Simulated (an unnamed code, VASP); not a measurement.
# TeRh in two plane-wave programs

Aim: how closely do two programs agree when they are given the same cell, functional and k mesh?

Calculated with the unnamed code; plane waves, with VASP 6.6.1 beside it; relaxation of cell and atoms at r2SCAN with rVV10.

## (1) The starting structure

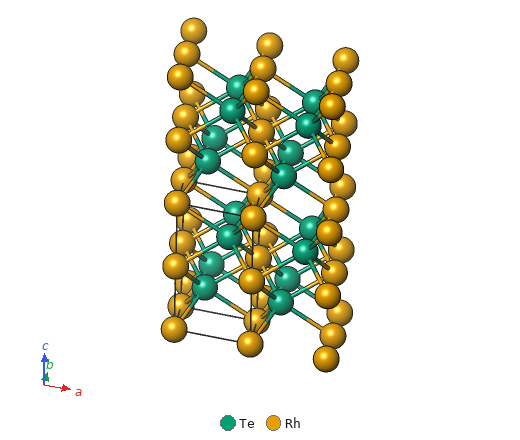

Start, viewed slightly off an axis; tellurium teal, rhodium orange. 2×2×2 cells are drawn. Bonds to atoms that aren't drawn are left out. Some periodic images of atoms are drawn too.

## (2) VASP: relaxation of cell and atoms, r2SCAN with rVV10

The relaxed volume is the usual yardstick between codes: its relative difference is about their pressure difference at one cell divided by the bulk modulus.

Lines of VASP's logs that name or quote its potential files are left out.

The input, INCAR:

```
SYSTEM = TeRh
PREC = Accurate
ENCUT = 450
EDIFF = 1E-06
NELM = 100
ISMEAR = 1
SIGMA = 0.15
LREAL = .FALSE.
ALGO = Normal
METAGGA = R2SCAN
LUSE_VDW = .TRUE.
IVDW_NL = 2
BPARAM = 11.95
CPARAM = 0.0093
LASPH = .TRUE.
NBANDS = 27
LORBIT = 11
LWAVE = .FALSE.
LCHARG = .FALSE.
KPAR = 8
IBRION = 2
NSW = 50
ISIF = 3
EDIFFG = -0.006
```

The input, POSCAR:

```
TeRh
1.0
    4.0295075199      0.0000000000      0.0000000000
   -2.0147537599      3.4896558769      0.0000000000
    0.0000000000      0.0000000000      5.7160432487
Te Rh
2 2
Direct
    0.6666666667      0.3333333333      0.7500000000
    0.3333333333      0.6666666667      0.2500000000
    0.0000000000      0.0000000000      0.5000000000
    0.0000000000      0.0000000000      0.0000000000
```

The input, KPOINTS:

```
Automatic mesh
0
Gamma
12 12 6
0 0 0
```

The projector-augmented-wave data sets are Te and Rh_pv (PBE family, release 64).

The run is started by

```
$ mpirun -np 8 vasp_std
```

Numbers of over 12 decimals in the logs are rounded to 6 here.

The program printed:

```text
[banner, memory and clock lines left out]
running    8 mpi-ranks, on    1 nodes
 distrk:  each k-point on    1 cores,    8 groups
 distr:  one band on    1 cores,    1 groups

 POSCAR found type information on POSCAR TeRh
 POSCAR found :  2 types and       4 ions
|                                                                             |
|           W    W    AA    RRRRR   N    N  II  N    N   GGGG   !!!           |
|           W    W   A  A   R    R  NN   N  II  NN   N  G    G  !!!           |
|           W    W  A    A  R    R  N N  N  II  N N  N  G       !!!           |
|           W WW W  AAAAAA  RRRRR   N  N N  II  N  N N  G  GGG   !            |
|           WW  WW  A    A  R   R   N   NN  II  N   NN  G    G                |
|           W    W  A    A  R    R  N    N  II  N    N   GGGG   !!!           |
|                                                                             |
|     For optimal performance we recommend to set                             |
|       NCORE = 2 up to number-of-cores-per-socket                            |
|     NCORE specifies how many cores store one orbital (NPAR=cpu/NCORE).      |
|     This setting can greatly improve the performance of VASP for DFT.       |
|     The default, NCORE=1 might be grossly inefficient on modern             |
|     multi-core architectures or massively parallel machines. Do your        |
|     Unfortunately you need to use the default for GW and RPA                |
|     calculations (for HF NCORE is supported but not extensively tested      |
|     yet).                                                                   |
|                                                                             |

|                                                                             |
|               ----> ADVICE to this user running VASP <----                  |
|                                                                             |
|     You have switched on vdW-DFT.                                           |
|     This routine was written and supplied by Jiri Klimes. We recommend      |
|     that you carefully read and cite the following publications:            |
|       J. Klimes, D.R. Bowler, A. Michelides                                 |
|          J. Phys.: Cond Matt. 22 022201 (2010)                              |
|       J. Klimes, D.R. Bowler, A. Michelides                                 |
|          Phys. Rev. B. 83, 195131 (2011)                                    |
|     and references therein.                                                 |
|                                                                             |

|                                                                             |
|               ----> ADVICE to this user running VASP <----                  |
|                                                                             |
|     You enforced a specific xc type in the INCAR file but a different       |
|     [... a line on the potential file left out ...]
|     I HOPE YOU KNOW WHAT YOU ARE DOING!                                     |
|                                                                             |

 LDA part: xc-table for (None), standard interpolation
 POSCAR, INCAR and KPOINTS ok, starting setup
 FFT: planning ... GRIDC
 FFT: planning ... GRID_SOFT
 FFT: planning ... GRID
 WAVECAR not read
 entering main loop
       N       E                     dE             d eps       ncg     rms          rms(c)
Total rVV10 correction in eV:      0.9466147    50.2306239
Total rVV10 correction in eV:      0.9466147    50.2306239
Total rVV10 correction in eV:      0.9466147    50.2306239
Total rVV10 correction in eV:      0.9466147    50.2306239
Total rVV10 correction in eV:      0.9466147    50.2306239
Total rVV10 correction in eV:      0.9466147    50.2306239
Total rVV10 correction in eV:      0.9466147    50.2306239
Total rVV10 correction in eV:      0.9466147    50.2306239
DAV:   1     0.261425738833E+03    0.26143E+03   -0.22506E+04  4736   0.139E+03
DAV:   2    -0.964197480103E+02   -0.35785E+03   -0.35017E+03  4626   0.388E+02
DAV:   3    -0.110020505073E+03   -0.13601E+02   -0.13341E+02  4834   0.746E+01
DAV:   4    -0.110244671921E+03   -0.22417E+00   -0.22322E+00  4588   0.923E+00
DAV:   5    -0.110249315452E+03   -0.46435E-02   -0.46431E-02  4757   0.140E+00    0.158E+01
Total rVV10 correction in eV:      0.9289491    50.2306218
Total rVV10 correction in eV:      0.9289491    50.2306218
[...]
Total rVV10 correction in eV:      0.9243547    50.2306211
Total rVV10 correction in eV:      0.9243547    50.2306211
Total rVV10 correction in eV:      0.9243547    50.2306211
Total rVV10 correction in eV:      0.9243547    50.2306211
Total rVV10 correction in eV:      0.9243547    50.2306211
Total rVV10 correction in eV:      0.9243547    50.2306211
DAV:   3    -0.995623129457E+02    0.13268E-04   -0.40453E-05  4199   0.547E-02    0.734E-03
Total rVV10 correction in eV:      0.9243672    50.2306211
Total rVV10 correction in eV:      0.9243672    50.2306211
Total rVV10 correction in eV:      0.9243672    50.2306211
Total rVV10 correction in eV:      0.9243672    50.2306211
Total rVV10 correction in eV:      0.9243672    50.2306211
Total rVV10 correction in eV:      0.9243672    50.2306211
[...]
DAV:   2    -0.995623489597E+02    0.11686E-03   -0.19827E-04  4356   0.108E-01    0.325E-02
Total rVV10 correction in eV:      0.9242649    50.2306211
Total rVV10 correction in eV:      0.9242649    50.2306211
Total rVV10 correction in eV:      0.9242649    50.2306211
Total rVV10 correction in eV:      0.9242649    50.2306211
Total rVV10 correction in eV:      0.9242649    50.2306211
Total rVV10 correction in eV:      0.9242649    50.2306211
Total rVV10 correction in eV:      0.9242649    50.2306211
Total rVV10 correction in eV:      0.9242649    50.2306211
DAV:   3    -0.995623321585E+02    0.16801E-04   -0.58061E-05  4707   0.476E-02    0.125E-02
Total rVV10 correction in eV:      0.9242415    50.2306211
Total rVV10 correction in eV:      0.9242415    50.2306211
Total rVV10 correction in eV:      0.9242415    50.2306211
Total rVV10 correction in eV:      0.9242415    50.2306211
Total rVV10 correction in eV:      0.9242415    50.2306211
Total rVV10 correction in eV:      0.9242415    50.2306211
Total rVV10 correction in eV:      0.9242415    50.2306211
Total rVV10 correction in eV:      0.9242415    50.2306211
DAV:   4    -0.995623321836E+02   -0.25127E-07   -0.12139E-05  4368   0.274E-02    0.666E-03
Total rVV10 correction in eV:      0.9242436    50.2306211
Total rVV10 correction in eV:      0.9242436    50.2306211
Total rVV10 correction in eV:      0.9242436    50.2306211
Total rVV10 correction in eV:      0.9242436    50.2306211
Total rVV10 correction in eV:      0.9242436    50.2306211
Total rVV10 correction in eV:      0.9242436    50.2306211
Total rVV10 correction in eV:      0.9242436    50.2306211
Total rVV10 correction in eV:      0.9242436    50.2306211
DAV:   5    -0.995623331087E+02   -0.92508E-06   -0.51913E-07  2121   0.477E-03
Total rVV10 correction in eV:      0.9242480    50.2306211
Total rVV10 correction in eV:      0.9242480    50.2306211
Total rVV10 correction in eV:      0.9242480    50.2306211
Total rVV10 correction in eV:      0.9242480    50.2306211
Total rVV10 correction in eV:      0.9242480    50.2306211
Total rVV10 correction in eV:      0.9242480    50.2306211
Total rVV10 correction in eV:      0.9242480    50.2306211
Total rVV10 correction in eV:      0.9242480    50.2306211
Total rVV10 correction in eV:      0.9242452    50.2306211
Total rVV10 correction in eV:      0.9242452    50.2306211
Total rVV10 correction in eV:      0.9242452    50.2306211
Total rVV10 correction in eV:      0.9242452    50.2306211
Total rVV10 correction in eV:      0.9242452    50.2306211
Total rVV10 correction in eV:      0.9242452    50.2306211
Total rVV10 correction in eV:      0.9242452    50.2306211
Total rVV10 correction in eV:      0.9242452    50.2306211
  11 F= -.99562333E+02 E0= -.99560833E+02  d E =-.197067E-04
 trial-energy change:   -0.000020  1 .order   -0.000016   -0.000026   -0.000006
 step:   1.1142(harm=  1.1142)  dis= 0.00000  next Energy=   -99.562331 (dE=-0.172E-04)
 bond charge predicted
       N       E                     dE             d eps       ncg     rms          rms(c)
Total rVV10 correction in eV:      0.9242409    50.2306211
Total rVV10 correction in eV:      0.9242409    50.2306211
Total rVV10 correction in eV:      0.9242409    50.2306211
Total rVV10 correction in eV:      0.9242409    50.2306211
Total rVV10 correction in eV:      0.9242409    50.2306211
Total rVV10 correction in eV:      0.9242409    50.2306211
Total rVV10 correction in eV:      0.9242409    50.2306211
Total rVV10 correction in eV:      0.9242409    50.2306211
DAV:   1    -0.995623471587E+02   -0.14975E-04   -0.47688E-04  4314   0.153E-01    0.223E-02
Total rVV10 correction in eV:      0.9242125    50.2306210
Total rVV10 correction in eV:      0.9242125    50.2306210
Total rVV10 correction in eV:      0.9242125    50.2306210
Total rVV10 correction in eV:      0.9242125    50.2306210
Total rVV10 correction in eV:      0.9242125    50.2306210
Total rVV10 correction in eV:      0.9242125    50.2306210
Total rVV10 correction in eV:      0.9242125    50.2306210
Total rVV10 correction in eV:      0.9242125    50.2306210
DAV:   2    -0.995623356613E+02    0.11497E-04   -0.18378E-05  4373   0.332E-02    0.986E-03
Total rVV10 correction in eV:      0.9242130    50.2306210
Total rVV10 correction in eV:      0.9242130    50.2306210
Total rVV10 correction in eV:      0.9242130    50.2306210
Total rVV10 correction in eV:      0.9242130    50.2306210
Total rVV10 correction in eV:      0.9242130    50.2306210
Total rVV10 correction in eV:      0.9242130    50.2306210
Total rVV10 correction in eV:      0.9242130    50.2306210
Total rVV10 correction in eV:      0.9242130    50.2306210
DAV:   3    -0.995623343942E+02    0.12671E-05   -0.53516E-06  3919   0.145E-02    0.391E-03
Total rVV10 correction in eV:      0.9242058    50.2306210
Total rVV10 correction in eV:      0.9242058    50.2306210
Total rVV10 correction in eV:      0.9242058    50.2306210
Total rVV10 correction in eV:      0.9242058    50.2306210
Total rVV10 correction in eV:      0.9242058    50.2306210
Total rVV10 correction in eV:      0.9242058    50.2306210
Total rVV10 correction in eV:      0.9242058    50.2306210
Total rVV10 correction in eV:      0.9242058    50.2306210
DAV:   4    -0.995623346561E+02   -0.26189E-06   -0.12129E-06  2109   0.943E-03
Total rVV10 correction in eV:      0.9242088    50.2306210
Total rVV10 correction in eV:      0.9242088    50.2306210
Total rVV10 correction in eV:      0.9242088    50.2306210
Total rVV10 correction in eV:      0.9242088    50.2306210
Total rVV10 correction in eV:      0.9242088    50.2306210
Total rVV10 correction in eV:      0.9242088    50.2306210
Total rVV10 correction in eV:      0.9242088    50.2306210
Total rVV10 correction in eV:      0.9242088    50.2306210
Total rVV10 correction in eV:      0.9242067    50.2306210
Total rVV10 correction in eV:      0.9242067    50.2306210
Total rVV10 correction in eV:      0.9242067    50.2306210
Total rVV10 correction in eV:      0.9242067    50.2306210
Total rVV10 correction in eV:      0.9242067    50.2306210
Total rVV10 correction in eV:      0.9242067    50.2306210
Total rVV10 correction in eV:      0.9242067    50.2306210
Total rVV10 correction in eV:      0.9242067    50.2306210
  12 F= -.99562335E+02 E0= -.99560832E+02  d E =-.212541E-04
 curvature:  -0.71 expect dE=-0.872E-05 dE for cont linesearch -0.256E-08
 trial: gam= 0.10686 g(F)=  0.279E-47 g(S)=  0.123E-04 ort = 0.377E-06 (trialstep = 0.907E+00)
 search vector abs. value=  0.129E-04
 reached required accuracy - stopping structural energy minimisation
```

OUTCAR, selected parts (step 2):

```text
ion  position               nearest neighbor table
   1  0.667  0.333  0.750-   3 2.73   4 2.73   3 2.73   4 2.73   3 2.73   4 2.73
   2  0.333  0.667  0.250-   3 2.73   4 2.73   3 2.73   4 2.73   3 2.73   4 2.73
   3  0.000  0.000  0.500-   1 2.73   2 2.73   2 2.73   1 2.73   1 2.73   2 2.73   4 2.86   4 2.86

  LATTYP: Found a hexagonal cell.
 ALAT       =     4.0295075199
 C/A-ratio  =     1.4185463659

 Subroutine GETGRP returns: Found 24 space group operations
 (whereof 12 operations were pure point group operations)

The static configuration has the point symmetry D_3d.
 The point group associated with its full space group is D_6h.

 Found     76 irreducible k-points:

   k-points           NKPTS =     76   k-points in BZ     NKDIM =     76   number of bands    NBANDS=     27

   dimension x,y,z NGX =    28 NGY =   28 NGZ =   40
   dimension x,y,z NGXF=    56 NGYF=   56 NGZF=   80

   ENCUT  =  450.0 eV  33.07 Ry    5.75 a.u.   6.97  6.97  9.89*2*pi/ulx,y,z

   NELECT =      42.0000    total number of electrons

 k-points in reciprocal lattice and weights: Automatic mesh
   0.00000000  0.00000000  0.00000000       0.001
   0.08333333  0.00000000  0.00000000       0.007
   0.16666667  0.00000000  0.00000000       0.007
   0.25000000  0.00000000  0.00000000       0.007
   0.33333333  0.00000000  0.00000000       0.007
   0.41666667  0.00000000  0.00000000       0.007
   0.50000000  0.00000000  0.00000000       0.003
   0.08333333  0.08333333  0.00000000       0.007
   0.16666667  0.08333333  0.00000000       0.014
[...]
0.33333333  0.25000000  0.50000000       0.014
   0.33333333  0.33333333  0.50000000       0.002

 average (electrostatic) potential at core
       1 -90.1768       2 -90.1768       3 -76.9633       4 -76.9633

 E-fermi :  10.2819

 k-point     1 :       0.0000    0.0000    0.0000
  band No.  band energies     occupation
    ...
     16       7.4983      2.00000
     17       8.8400      2.00000
     18       8.8400      2.00000
     19       9.1205      2.00000
     20       9.1205      2.00000
     21      10.5920     -0.01277
     22      11.0948     -0.00000
     23      13.1003     -0.00000
     24      13.3572      0.00000
     25      13.3572      0.00000
    ...

 k-point     2 :       0.0833    0.0000    0.0000
  band No.  band energies     occupation
    ...
     16       7.5384      2.00000
     17       8.7988      2.00000
     18       8.8394      2.00000
     19       8.8776      2.00000
     20       9.1540      2.00000
     21      10.8552     -0.00000
     22      11.0461     -0.00000
     23      12.4811     -0.00000
     24      13.1736     -0.00000
     25      13.9408      0.00000
    ...

 k-point     3 :       0.1667    0.0000    0.0000
  band No.  band energies     occupation
    ...
     16       7.6513      2.00000
     17       8.4864      2.00000
     18       8.7286      2.00000
     19       8.8384      2.00000
     20       9.1291      2.00000
     21      10.8532     -0.00000
     22      11.4294     -0.00000
     23      11.7273     -0.00000
     24      12.9532     -0.00000
     25      14.3852      0.00000
    ...

  Total       -0.0202344     -0.0202344     -0.0142487     -0.0000000      0.0000000     -0.0000000
  in kB       -0.4090740     -0.4090740     -0.2880632     -0.0000000      0.0000000     -0.0000000
  external PRESSURE =      -0.3687370 kB  Pullay stress =       0.0000000 kB

  energy-cutoff  :      450.00
  volume of cell :       79.25
      direct lattice vectors                 reciprocal lattice vectors
     4.013449861 -0.000000000  0.000000000     0.249162201  0.143853864  0.000000000
    -2.006724931  3.475749537 -0.000000000     0.000000000  0.287707727  0.000000000
    -0.000000000 -0.000000000  5.681100903    -0.000000000  0.000000000  0.176022221

 POSITION                                       TOTAL-FORCE (eV/Angst)
 -----------------------------------------------------------------------------------
      2.00672      1.15858      4.26083         0.000000      0.000000      0.000000
     -0.00000      2.31717      1.42028        -0.000000      0.000000      0.000000
     -0.00000     -0.00000      2.84055         0.000000     -0.000000      0.000000
      0.00000      0.00000     -0.00000        -0.000000     -0.000000      0.000000
 -----------------------------------------------------------------------------------
    total drift:                               -0.000000      0.000000      0.000000

  FREE ENERGIE OF THE ION-ELECTRON SYSTEM (eV)
  ---------------------------------------------------
  free  energy   TOTEN  =       -99.5623346561 eV

  energy  without entropy=      -99.5578253691  energy(sigma->0) =      -99.56083156

 reached required accuracy - stopping structural energy minimisation

 total charge
# of ion       s       p       d       tot
------------------------------------------
    1        1.359   1.920   0.111   3.390
    2        1.359   1.920   0.111   3.390
    3        0.324   6.229   7.346  13.898
    4        0.324   6.229   7.346  13.898
--------------------------------------------------
tot          3.366  16.298  14.913  34.576

[... 3 further parts left out ...]
```

CONTCAR:

```
TeRh
   1.00000000000000
     4.0134498614586063   -0.0000000000002307    0.0000000000000000
    -2.0067249306797019    3.4757495367654592   -0.0000000000000000
    -0.0000000000000000   -0.0000000000000000    5.6811009028834452
  Te              Rh
     2     2
Direct
     0.6666666667000030    0.3333333332999970    0.7500000000000000
     0.3333333332999970    0.6666666667000030    0.2500000000000000
     0.0000000000000000    0.0000000000000000    0.5000000000000000
     0.0000000000000000    0.0000000000000000    0.0000000000000000
```

This run has no spin polarisation, although Rh can carry a moment. The run keeps the 24 symmetry operations of its start, so it cannot find a distortion of lower symmetry.

(Continued in part 2 of 2.)

[Lines on the potential files, build, host, timing and source positions are cut from VASP's logs without a mark.]

[Logs are printed without paths, hosts, clocks, repeated set-up lines and the standing remarks that a program may print on its own settings, such as how far it seeks lower states.]

[Hosts, paths, dates, database ids (printed as entryN), source tags and the programs' standing remarks are cut or masked in the printed files.]
